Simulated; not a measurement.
System: LiVO2, space group R-3m.

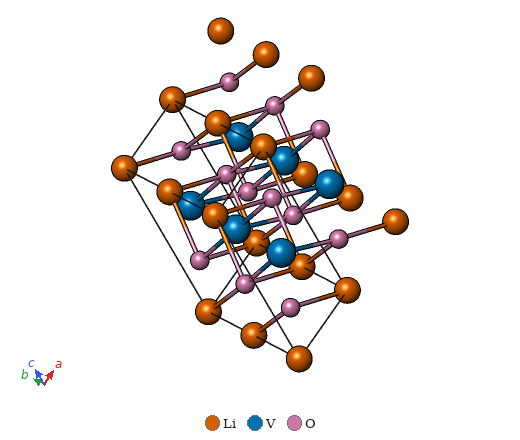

The structure (lithium orange, vanadium blue, oxygen pink). Bonds to atoms that aren't drawn are left out. 2×1×1 cells are drawn. Some periodic images of atoms are drawn too.

The structure is trigonal, space group R-3m (No. 166). Conventional cell: a = 2.837 Å, b = 2.837 Å, c = 14.773 Å, α = 90.00°, β = 90.00°, γ = 120.00°. Li has 6 O at 2.12 Å nearest. Nearest to V lie 6 O at 1.98 Å. Nearest to O lie 3 V at 1.98 Å and 3 Li at 2.12 Å. Farther neighbours and most contacts between anions are not listed.

```
Li V O
1.0
     1.41865    0.81906    4.92447
    -2.83730    1.63812    9.84893
    -1.41865   -0.81906    9.84893
Li V O
2 2 4
Direct
  0.00000 0.00000 0.00000
  0.00000 0.50000 0.00000
  0.50000 0.00000 0.50000
  0.50000 0.50000 0.50000
  0.24180 0.00000 0.24180
  0.24180 0.50000 0.24180
  0.75820 0.00000 0.75820
  0.75820 0.50000 0.75820
```

Computed with an electronic-structure code: PBEsol with U = 3.2 eV on V d; plane-wave spin-polarised DFT, collinear, PAW, self-consistent single point; PAW set soft_1. Settings: cutoff 420 eV, 12×6×12 k-mesh, Fermi-Dirac occupations, smearing width 0.05 eV, search for lower states off, initial order antiferro q=(0,1/2,1/2) +-, supercell matrix ([1, 0, 0], [0, 2, 0], [0, 1, 1]), start orbitals matrices of the lowest run so far, PAW set soft 1, starting moments 0 0 2 -2 0 0 0 0 μB. Functional: PBEsol with U = 3.2 eV on V d. The cell is a database entry; whether it is the phase that this substance takes at low temperature was not checked, so the results belong to this structure alone. The program's own search for lower states was off in the run that this rests on.

Question: What does the calculation give for the site moment?

Opposed moments of equal size cancel, so the cell has no net moment. Symmetry leaves 3 kinds of site among the 8 atoms, and equivalent atoms carry values of equal size. Of the site moment by atom, the largest in size is 1.43 μB, on V3.

Site moment by atom:

| atom | site moment (μB) |
| --- | --- |
| Li1 | 0.00 |
| Li2 | 0.00 |
| V3 | 1.43 |
| V4 | -1.43 |
| O5 | 0.00 |
| O6 | 0.00 |
| O7 | 0.00 |
| O8 | 0.00 |

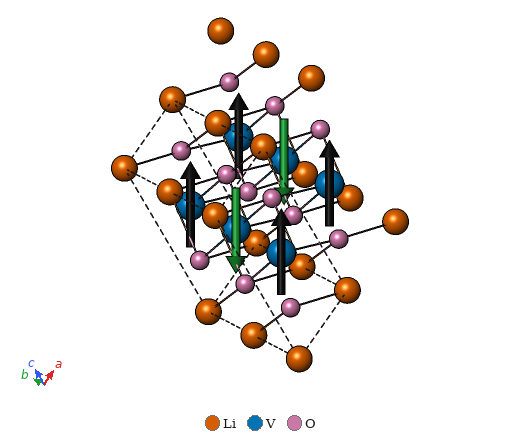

Site moment as arrows, the longest 1.43 μB. Up and down stand for the sign. Arrows give size and sign along the axis of quantisation, drawn up and down the page. The two directions have two colours.

Measured cost: 40 s on 4 threads of Arm Neoverse V1, shared host (SCF, PBEsol+U, spin-polarised, LiVO2, 8 atoms, k-mesh 12×6×12, cutoff 420 eV).

[Logs and program files are shortened in this print: banners, set-up blocks, solver, clock and traceback lines can be left out without a mark of their own.]

[Logs are printed without paths, hosts, clocks, repeated set-up lines and the standing remarks that a program may print on its own settings, such as how far it seeks lower states.]

[Hosts, paths, dates, database ids (printed as entryN), source tags and the programs' standing remarks are cut or masked in the printed files.]

[Where a cell is said to come from a database of computed structures, the database is the Materials Project.]
